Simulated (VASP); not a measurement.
## FeCO3 (Siderite): the relaxed cell at several levels

Aim: relax FeCO3 (Siderite) at several levels and hold each cell against experiment. The levels: LDA, PBEsol, r2SCAN, r2SCAN + rVV10, BLYP + D3(BJ) and AM05. The start is a cell from a database of measured crystal structures.

Main program and level: VASP 6.6.1; LDA, spin-polarised from a ferromagnetic start; plane waves and PAW (Fe, C, O), in the first sound run; inputs show where later runs differ.

### Step 1. The structure

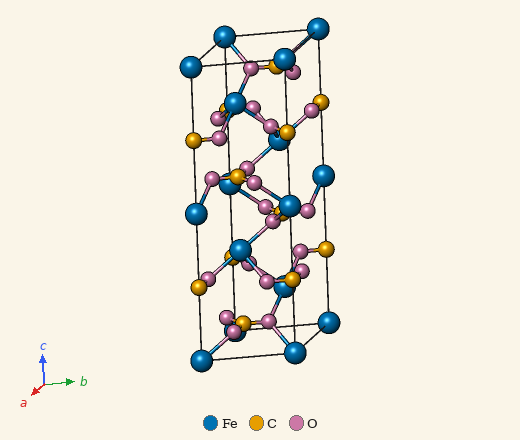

Start, viewed slightly off an axis; iron blue, carbon orange, oxygen pink. This picture shows the conventional cell, with its axes. Bonds to atoms that aren't drawn are left out. Some periodic images of atoms are drawn too.

Coordinates:

```xyz
10
Lattice="2.3443 4.0605 0.0000 -2.3443 4.0605 0.0000 0.0000 -2.7070 5.1243" Properties=species:S:1:pos:R:3 pbc="T T T"
Fe    0.0000    0.0000    0.0000
Fe    0.0000    2.7070    2.5622
C     0.0000    0.0000    3.8432
C     0.0000    5.4140    1.2811
O    -1.0582    4.0605    3.8432
O    -0.6431    1.1138    3.8432
O     1.7013    2.9467    3.8432
O     1.0582    1.3535    1.2811
O     0.6431    4.3002    1.2811
O    -1.7013    2.4673    1.2811
```

### Step 2. Relaxation with LDA

Properties are meant for the cell that this level of theory prefers, so cell and atoms are relaxed first (ISIF = 3) until forces and stress are small; EDIFFG sets the threshold. LDA, the lowest rung, knows the local density alone.

The input, INCAR:

```
SYSTEM = FeCO3
PREC = Accurate
ENCUT = 560
EDIFF = 1E-06
NELM = 100
ISMEAR = -1
SIGMA = 0.05
LREAL = .FALSE.
ALGO = Normal
GGA = CA
NBANDS = 49
ISPIN = 2
MAGMOM = 3 3 0 0 0 0 0 0 0 0
LASPH = .TRUE.
LMAXMIX = 4
LORBIT = 11
LWAVE = .FALSE.
LCHARG = .FALSE.
KPAR = 8
IBRION = 2
NSW = 60
ISIF = 3
EDIFFG = -0.01
```

The input, POSCAR:

```
FeCO3
1.0
    2.3443500000      4.0605333107      0.0000000000
   -2.3443500000      4.0605333107      0.0000000000
    0.0000000000     -2.7070222071      5.1243333333
Fe C O
2 2 6
Direct
    0.0000000000      0.0000000000      0.0000000000
    0.5000000000      0.5000000000      0.5000000000
    0.2500000000      0.2500000000      0.7500000000
    0.7500000000      0.7500000000      0.2500000000
    0.5243000000      0.9757000000      0.7500000000
    0.2500000000      0.5243000000      0.7500000000
    0.9757000000      0.2500000000      0.7500000000
    0.4757000000      0.0243000000      0.2500000000
    0.7500000000      0.4757000000      0.2500000000
    0.0243000000      0.7500000000      0.2500000000
```

The input, KPOINTS:

```
Automatic mesh
0
Gamma
6 6 6
0 0 0
```

The projector-augmented-wave data sets are Fe, C and O (PBE family, release 64).

Run with:

```console
$ mpirun -np 8 vasp_std
```

The program printed:

```text
[banner, memory and clock lines left out]
running    8 mpi-ranks, on    1 nodes
 distrk:  each k-point on    1 cores,    8 groups
 distr:  one band on    1 cores,    1 groups

 POSCAR found type information on POSCAR FeC O
 POSCAR found :  3 types and      10 ions
|                                                                             |
|           W    W    AA    RRRRR   N    N  II  N    N   GGGG   !!!           |
|           W    W   A  A   R    R  NN   N  II  NN   N  G    G  !!!           |
|           W    W  A    A  R    R  N N  N  II  N N  N  G       !!!           |
|           W WW W  AAAAAA  RRRRR   N  N N  II  N  N N  G  GGG   !            |
|           WW  WW  A    A  R   R   N   NN  II  N   NN  G    G                |
|           W    W  A    A  R    R  N    N  II  N    N   GGGG   !!!           |
|                                                                             |
|     For optimal performance we recommend to set                             |
|       NCORE = 2 up to number-of-cores-per-socket                            |
|     NCORE specifies how many cores store one orbital (NPAR=cpu/NCORE).      |
|     This setting can greatly improve the performance of VASP for DFT.       |
|     The default, NCORE=1 might be grossly inefficient on modern             |
|     multi-core architectures or massively parallel machines. Do your        |
|     Unfortunately you need to use the default for GW and RPA                |
|     calculations (for HF NCORE is supported but not extensively tested      |
|     yet).                                                                   |
|                                                                             |

|                                                                             |
|               ----> ADVICE to this user running VASP <----                  |
|                                                                             |
|     You enforced a specific xc type in the INCAR file but a different       |
|     [... a line on the potential file left out ...]
|     I HOPE YOU KNOW WHAT YOU ARE DOING!                                     |
|                                                                             |

 LDA part: xc-table for (Slater(with rela. corr.)+CA(PZ))
 , standard interpolation
 POSCAR, INCAR and KPOINTS ok, starting setup
 FFT: planning ... GRIDC
 FFT: planning ... GRID_SOFT
 FFT: planning ... GRID
 WAVECAR not read
 entering main loop
       N       E                     dE             d eps       ncg     rms          rms(c)
DAV:   1     0.670481133577E+03    0.67048E+03   -0.29048E+04  6296   0.141E+03
DAV:   2    -0.583184715618E+01   -0.67631E+03   -0.60750E+03  6702   0.384E+02
DAV:   3    -0.896714721918E+02   -0.83840E+02   -0.78545E+02  7143   0.152E+02
DAV:   4    -0.930402047423E+02   -0.33687E+01   -0.32992E+01  8198   0.315E+01
DAV:   5    -0.931652166711E+02   -0.12501E+00   -0.12480E+00  8480   0.585E+00    0.296E+01
DAV:   6    -0.927527145894E+02    0.41250E+00   -0.12473E+02  9120   0.739E+01    0.547E+01
DAV:   7    -0.843888786802E+02    0.83638E+01   -0.48986E+01  8216   0.980E+01    0.140E+01
DAV:   8    -0.845876652929E+02   -0.19879E+00   -0.42512E+00  7560   0.893E+00    0.692E+00
DAV:   9    -0.843903694235E+02    0.19730E+00   -0.67838E-01  9757   0.811E+00    0.317E+00
DAV:  10    -0.843967011024E+02   -0.63317E-02   -0.24382E-01  9544   0.270E+00    0.211E+00
DAV:  11    -0.843810413109E+02    0.15660E-01   -0.62513E-02  9180   0.164E+00    0.140E+00
DAV:  12    -0.843698843342E+02    0.11157E-01   -0.88848E-02  9352   0.144E+00    0.101E+00
DAV:  13    -0.843801368638E+02   -0.10253E-01   -0.46353E-02  8983   0.892E-01    0.987E-01
DAV:  14    -0.843767539069E+02    0.33830E-02   -0.13038E-02  9214   0.891E-01    0.355E-01
DAV:  15    -0.843754359488E+02    0.13180E-02   -0.18966E-03  9010   0.536E-01    0.138E-01
DAV:  16    -0.843753214153E+02    0.11453E-03   -0.64653E-04  9911   0.268E-01    0.378E-02
DAV:  17    -0.843753207622E+02    0.65319E-06   -0.87921E-05  8717   0.499E-02    0.175E-02
DAV:  18    -0.843753195834E+02    0.11788E-05   -0.67971E-06  7702   0.179E-02    0.982E-03
DAV:  19    -0.843753193774E+02    0.20594E-06   -0.12927E-06  5247   0.137E-02
   1 F= -.84375319E+02 E0= -.84323167E+02  d E =-.843753E+02  mag=     7.9999
 curvature:   0.00 expect dE= 0.000E+00 dE for cont linesearch  0.000E+00
 trial: gam= 0.00000 g(F)=  0.104E+00 g(S)=  0.307E+00 ort = 0.000E+00 (trialstep = 0.100E+01)
 search vector abs. value=  0.411E+00
 bond charge predicted
       N       E                     dE             d eps       ncg     rms          rms(c)
DAV:   1    -0.864250511481E+02   -0.20497E+01   -0.63832E+01  6857   0.475E+01    0.104E+01
DAV:   2    -0.847581583968E+02    0.16669E+01   -0.50903E+00  7879   0.125E+01    0.492E+00
DAV:   3    -0.846484375870E+02    0.10972E+00   -0.42677E-01  8499   0.428E+00    0.266E+00
DAV:   4    -0.846324050019E+02    0.16033E-01   -0.70185E-02  9378   0.172E+00    0.138E+00
DAV:   5    -0.846226908348E+02    0.97142E-02   -0.87783E-03  9529   0.803E-01    0.660E-01
DAV:   6    -0.846233726239E+02   -0.68179E-03   -0.27025E-02  8670   0.437E-01    0.483E-01
DAV:   7    -0.846239910057E+02   -0.61838E-03   -0.24964E-03  9115   0.349E-01    0.414E-01
DAV:   8    -0.846226638053E+02    0.13272E-02   -0.19322E-03  9238   0.289E-01    0.160E-01
DAV:   9    -0.846225368837E+02    0.12692E-03   -0.12223E-03  9361   0.881E-02    0.455E-02
DAV:  10    -0.846225334763E+02    0.34075E-05   -0.36439E-05  9270   0.447E-02    0.208E-02
DAV:  11    -0.846225331688E+02    0.30749E-06   -0.59343E-06  7373   0.192E-02
   2 F= -.84622533E+02 E0= -.84577376E+02  d E =-.247214E+00  mag=     8.0000
[... from here on, the cycles between the ionic steps are left out ...]
   3 F= -.84629061E+02 E0= -.84585195E+02  d E =-.253742E+00  mag=     8.0000
   4 F= -.84592856E+02 E0= -.84549476E+02  d E =0.362050E-01  mag=     8.0000
   5 F= -.84634723E+02 E0= -.84590972E+02  d E =-.566204E-02  mag=     8.0000
   6 F= -.84642359E+02 E0= -.84598811E+02  d E =-.763621E-02  mag=     8.0000
   7 F= -.84653023E+02 E0= -.84610331E+02  d E =-.182998E-01  mag=     8.0000
   8 F= -.84653072E+02 E0= -.84610443E+02  d E =-.183489E-01  mag=     8.0000
   9 F= -.84653074E+02 E0= -.84610532E+02  d E =-.183510E-01  mag=     8.0000
  10 F= -.84653081E+02 E0= -.84610640E+02  d E =-.694218E-05  mag=     8.0000
  11 F= -.84653108E+02 E0= -.84610590E+02  d E =-.337907E-04  mag=     8.0000
 curvature:  -0.39 expect dE=-0.543E-04 dE for cont linesearch -0.640E-06
 trial: gam= 1.25945 g(F)=  0.254E-04 g(S)=  0.113E-03 ort = 0.126E-04 (trialstep = 0.397E+00)
 search vector abs. value=  0.323E-03
 bond charge predicted
       N       E                     dE             d eps       ncg     rms          rms(c)
DAV:   1    -0.846533758746E+02   -0.26748E-03   -0.57337E-03  8121   0.513E-01    0.124E-01
DAV:   2    -0.846531404568E+02    0.23542E-03   -0.60568E-04  7587   0.153E-01    0.688E-02
DAV:   3    -0.846531297547E+02    0.10702E-04   -0.46201E-05  8189   0.396E-02    0.378E-02
DAV:   4    -0.846531265992E+02    0.31555E-05   -0.51488E-06  8149   0.205E-02    0.168E-02
DAV:   5    -0.846531255884E+02    0.10108E-05   -0.19672E-06  4810   0.824E-03    0.619E-03
DAV:   6    -0.846531253509E+02    0.23757E-06   -0.59365E-07  3901   0.910E-03
  12 F= -.84653125E+02 E0= -.84610672E+02  d E =-.175020E-04  mag=     8.0000
 trial-energy change:   -0.000018  1 .order   -0.000022   -0.000061    0.000018
 step:   0.2813(harm=  0.3070)  dis= 0.00008  next Energy=   -84.653128 (dE=-0.202E-04)
 reached required accuracy - stopping structural energy minimisation
```

It took 20 min on 8 MPI ranks of AMD EPYC 7571, shared host; peak memory 3.1 GiB.

The logs omit lines about the potential files and the build; timing stands in the text.

Parts of OUTCAR (step 2):

```text
ion  position               nearest neighbor table
   1  0.000  0.000  0.000-   7 2.14  10 2.14   8 2.14   5 2.14   9 2.14   6 2.14
   2  0.500  0.500  0.500-   6 2.14   9 2.14   8 2.14   5 2.14   7 2.14  10 2.14
   3  0.250  0.250  0.750-   6 1.29   7 1.29   5 1.29
   4  0.750  0.750  0.250-   9 1.29  10 1.29   8 1.29
   5  0.524  0.976  0.750-   3 1.29   2 2.14   1 2.14
   6  0.250  0.524  0.750-   3 1.29   2 2.14   1 2.14
   7  0.976  0.250  0.750-   3 1.29   1 2.14   2 2.14
   8  0.476  0.024  0.250-   4 1.29   2 2.14   1 2.14
   9  0.750  0.476  0.250-   4 1.29   2 2.14   1 2.14
  10  0.024  0.750  0.250-   4 1.29   1 2.14   2 2.14

  LATTYP: Found a trigonal (rhomboedric) cell.
 ALAT       =     5.7954086431
 COS(alpha) =     0.6727295694

 Subroutine GETGRP returns: Found 12 space group operations
 (whereof  6 operations were pure point group operations)

The static configuration has the point symmetry S_6 .
 The point group associated with its full space group is D_3d.

 Found     32 irreducible k-points:

   k-points           NKPTS =     32   k-points in BZ     NKDIM =     32   number of bands    NBANDS=     49

   dimension x,y,z NGX =    36 NGY =   36 NGZ =   48
   dimension x,y,z NGXF=    72 NGYF=   72 NGZF=   96

   ENCUT  =  560.0 eV  41.16 Ry    6.42 a.u.   9.05  9.05 11.18*2*pi/ulx,y,z

   NELECT =      60.0000    total number of electrons

 k-points in reciprocal lattice and weights: Automatic mesh
   0.00000000  0.00000000  0.00000000       0.005
   0.16666667  0.00000000  0.00000000       0.028
   0.33333333 -0.00000000  0.00000000       0.028
   0.50000000 -0.00000000  0.00000000       0.014
   0.16666667  0.16666667  0.00000000       0.028
   0.33333333  0.16666667  0.00000000       0.056
   0.50000000  0.16666667 -0.00000000       0.056
  -0.33333333  0.16666667 -0.00000000       0.056
  -0.16666667  0.16666667  0.00000000       0.028
[...]
0.33333333  0.16666667  0.33333333       0.028
   0.00000000  0.00000000  0.50000000       0.005

 average (electrostatic) potential at core
       1 -44.2094       2 -44.2094       3 -53.9531       4 -53.9531       5 -71.9050
       6 -71.9050       7 -71.9050       8 -71.9050       9 -71.9050      10 -71.9050

 E-fermi :   5.1847

 spin component 1
 k-point     1 :       0.0000    0.0000    0.0000
  band No.  band energies     occupation
    ...
     30       2.6411      1.00000
     31       3.4903      1.00000
     32       3.4903      1.00000
     33       4.6624      0.99997
     34       4.6624      0.99997
     35       7.3194      0.00000
     36       8.0705      0.00000
     37       8.2622      0.00000
     38      12.5370      0.00000
     39      14.6514      0.00000
    ...

 k-point     2 :       0.1667    0.0000    0.0000
  band No.  band energies     occupation
    ...
     30       2.6682      1.00000
     31       3.4953      1.00000
     32       3.5564      1.00000
     33       4.5395      1.00000
     34       4.5618      1.00000
     35       7.5530      0.00000
     36       8.0050      0.00000
     37       8.7874      0.00000
     38      12.9233      0.00000
     39      13.8629      0.00000
    ...

 k-point     3 :       0.3333   -0.0000    0.0000
  band No.  band energies     occupation
    ...
     30       2.7386      1.00000
     31       3.6750      1.00000
     32       3.7808      1.00000
     33       4.2951      1.00000
     34       4.3725      1.00000
     35       7.8820      0.00000
     36       7.9275      0.00000
     37       9.9419      0.00000
     38      12.5436      0.00000
     39      13.0250      0.00000
    ...

 k-point     4 :       0.5000   -0.0000    0.0000
  band No.  band energies     occupation
    ...
     30       2.7264      1.00000
     31       4.0158      1.00000
     32       4.0158      1.00000
     33       4.0726      1.00000
     34       4.0726      1.00000
     35       7.9522      0.00000
     36       7.9522      0.00000
     37      11.2137      0.00000
     38      11.2137      0.00000
     39      12.8620      0.00000
    ...

 k-point     5 :       0.1667    0.1667    0.0000
  band No.  band energies     occupation
    ...
     30       2.7220      1.00000
     31       3.5045      1.00000
     32       3.5600      1.00000
     33       4.4518      1.00000
     34       4.5793      0.99999
     35       7.5460      0.00000
     36       7.9923      0.00000
     37       8.9122      0.00000
     38      12.8476      0.00000
     39      13.7180      0.00000
    ...

 k-point     6 :       0.3333    0.1667    0.0000
  band No.  band energies     occupation
    ...
     30       2.7735      1.00000
     31       3.5310      1.00000
     32       3.7869      1.00000
     33       4.1991      1.00000
     34       4.4988      1.00000
     35       7.8340      0.00000
     36       7.9764      0.00000
     37       9.7765      0.00000
     38      12.8465      0.00000
     39      13.0438      0.00000
    ...

  Total        0.0196407      0.0196407      0.0284528      0.0000000      0.0000000      0.0000000
  in kB        0.3513243      0.3513243      0.5089511      0.0000000      0.0000000      0.0000000
  external PRESSURE =       0.4038665 kB  Pullay stress =       0.0000000 kB

  energy-cutoff  :      560.00
  volume of cell :       89.57
      direct lattice vectors                 reciprocal lattice vectors
     2.318034878  4.014954183 -0.000000000     0.215699947  0.124534422  0.069270815
    -2.318034878  4.014954183 -0.000000000    -0.215699947  0.124534422  0.069270815
     0.000000000 -2.676636122  4.812031372    -0.000000000  0.000000000  0.207812444

 POSITION                                       TOTAL-FORCE (eV/Angst)
 -----------------------------------------------------------------------------------
     -0.00000     -2.67664      4.81203         0.000000     -0.000000     -0.000000
      0.00000      2.67664      2.40602         0.000000      0.000000     -0.000000
      0.00000      0.00000      3.60902         0.000000     -0.000000      0.000000
      0.00000      5.35327      1.20301         0.000000     -0.000000     -0.000000
     -1.02877      4.01495      3.60902         0.001511      0.000000      0.000000
     -0.64463      1.11654      3.60902        -0.000755      0.001309     -0.000000
      1.67340      2.89842      3.60902        -0.000755     -0.001309      0.000000
      1.02877      1.33832      1.20301        -0.001511     -0.000000     -0.000000
      0.64463      4.23674      1.20301         0.000755     -0.001309      0.000000
     -1.67340      2.45486      1.20301         0.000755      0.001309     -0.000000
 -----------------------------------------------------------------------------------
    total drift:                                0.000000      0.000000      0.000000

  FREE ENERGIE OF THE ION-ELECTRON SYSTEM (eV)
  ---------------------------------------------------
  free  energy   TOTEN  =       -84.6531253509 eV

  energy  without entropy=      -84.5682191116  energy(sigma->0) =      -84.61067223

 reached required accuracy - stopping structural energy minimisation

 total charge
# of ion       s       p       d       tot
------------------------------------------
    1        0.298   0.402   6.125   6.824
    2        0.298   0.402   6.125   6.824
    3        0.834   1.727   0.000   2.561
    4        0.834   1.727   0.000   2.561
    5        1.547   3.590   0.000   5.138
    6        1.547   3.590   0.000   5.138
    7        1.547   3.590   0.000   5.138
    8        1.547   3.590   0.000   5.138
    9        1.547   3.590   0.000   5.138
   10        1.547   3.590   0.000   5.138
--------------------------------------------------
tot         11.547  25.799  12.250  49.595

 magnetization (x)
# of ion       s       p       d       tot
------------------------------------------
    1        0.012   0.016   3.514   3.542
    2        0.012   0.016   3.514   3.542
    3        0.002   0.016   0.000   0.018
    4        0.002   0.016   0.000   0.018
    5        0.012   0.089   0.000   0.102
    6        0.012   0.089   0.000   0.102
    7        0.012   0.089   0.000   0.102
    8        0.012   0.089   0.000   0.102
    9        0.012   0.089   0.000   0.102
   10        0.012   0.089   0.000   0.102
--------------------------------------------------
tot          0.103   0.599   7.028   7.729

[... 6 further parts left out ...]
```

The magnetic state follows from one typed start and may not be the lowest. The PAW data sets were made with PBE, though LDA sets exist; this is a small mismatch. After so large a change of volume the plane waves of the start cell no longer fit, so the final stress carries a basis-set error. The run keeps the 12 symmetry operations of its start, so it cannot find a distortion of lower symmetry.

Relaxation path:

| step | energy less that of the first step (eV) | largest force (eV/Å) | pressure (GPa) | volume (Å³) |
| --- | --- | --- | --- | --- |
| 1 | 0.0000 | 0.5994 | -7.23 | 97.56 |
| 2 | -0.2472 | 0.1796 | -2.58 | 91.47 |
| 3 | -0.2537 | 0.3230 | -1.41 | 90.40 |
| 4 | -0.2175 | 0.8832 | 5.80 | 88.73 |
| 5 | -0.2594 | 0.0119 | 0.42 | 89.94 |
| 6 | -0.2670 | 0.0075 | 0.30 | 89.89 |
| 7 | -0.2777 | 0.0117 | -0.10 | 89.72 |
| 8 | -0.2778 | 0.0126 | -0.10 | 89.70 |
| 9 | -0.2778 | 0.0139 | -0.09 | 89.70 |
| 10 | -0.2778 | 0.0309 | -0.12 | 89.60 |
| 11 | -0.2778 | 0.0094 | -0.14 | 89.64 |
| 12 | -0.2778 | 0.0015 | 0.04 | 89.57 |

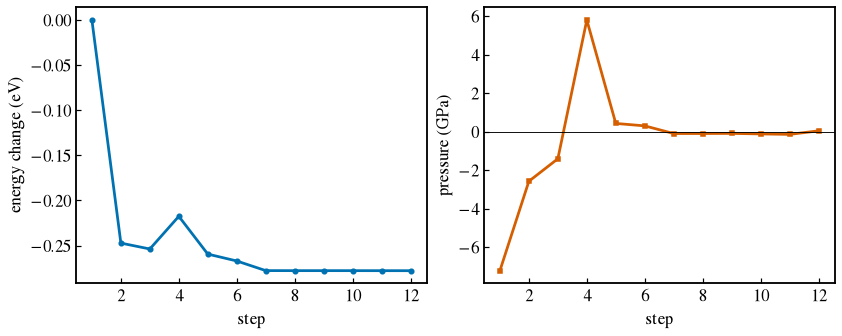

Energy and pressure along the relaxation.

| conventional cell, symmetrised | before | after | change |
| --- | --- | --- | --- |
| a (Å) | 4.689 | 4.636 | -1.1 % |
| b (Å) | 4.689 | 4.636 | -1.1 % |
| c (Å) | 15.373 | 14.436 | -6.1 % |
| volume (Å³/atom) | 9.76 | 8.96 | -8.2 % |

The atoms that moved most (Å, as changes of fractional coordinates times the final cell):

| atom | dx | dy | dz | length |
| --- | --- | --- | --- | --- |
| O5 | 0.018 | 0.000 | 0.000 | 0.018 |
| O8 | -0.018 | 0.000 | 0.000 | 0.018 |
| O7 | -0.009 | -0.015 | 0.000 | 0.018 |
| O6 | -0.009 | 0.015 | 0.000 | 0.018 |
| O10 | 0.009 | 0.015 | 0.000 | 0.018 |
| O9 | 0.009 | -0.015 | 0.000 | 0.018 |

Final coordinates:

```xyz
10
Lattice="2.3180 4.0150 0.0000 -2.3180 4.0150 0.0000 0.0000 -2.6766 4.8120" Properties=species:S:1:pos:R:3 pbc="T T T"
Fe    0.0000    0.0000    0.0000
Fe    0.0000    2.6766    2.4060
C     0.0000    0.0000    3.6090
C     0.0000    5.3533    1.2030
O    -1.0288    4.0150    3.6090
O    -0.6446    1.1165    3.6090
O     1.6734    2.8984    3.6090
O     1.0288    1.3383    1.2030
O     0.6446    4.2367    1.2030
O    -1.6734    2.4549    1.2030
```

This step gave:

- electrons: 60
- bands: 49
- irreducible k-points: 32
- symmetry operations: 12
- free energy (TOTEN): -84.6531 eV
- energy at zero smearing: -84.6107 eV
- Fermi energy: 5.185 eV
- pressure: 0.04039 GPa
- moment of the cell, from the last line of the log: 8 μB
- metallic: yes
- SCF cycles over all ionic steps: 107

(Continued in part 2 of 4.)

[Lines on the potential files, build, host, timing and source positions are cut from VASP's logs without a mark.]

[Logs are printed without paths, hosts, clocks, repeated set-up lines and the standing remarks that a program may print on its own settings, such as how far it seeks lower states.]

[Hosts, paths, dates, database ids (printed as entryN), source tags and the programs' standing remarks are cut or masked in the printed files.]

[A measured line is paired with the nearest computed mode of its activity, which favours agreement.]

[In band tables of VASP the shares of atoms and orbitals are scaled to a sum of 1 inside the atoms' spheres.]
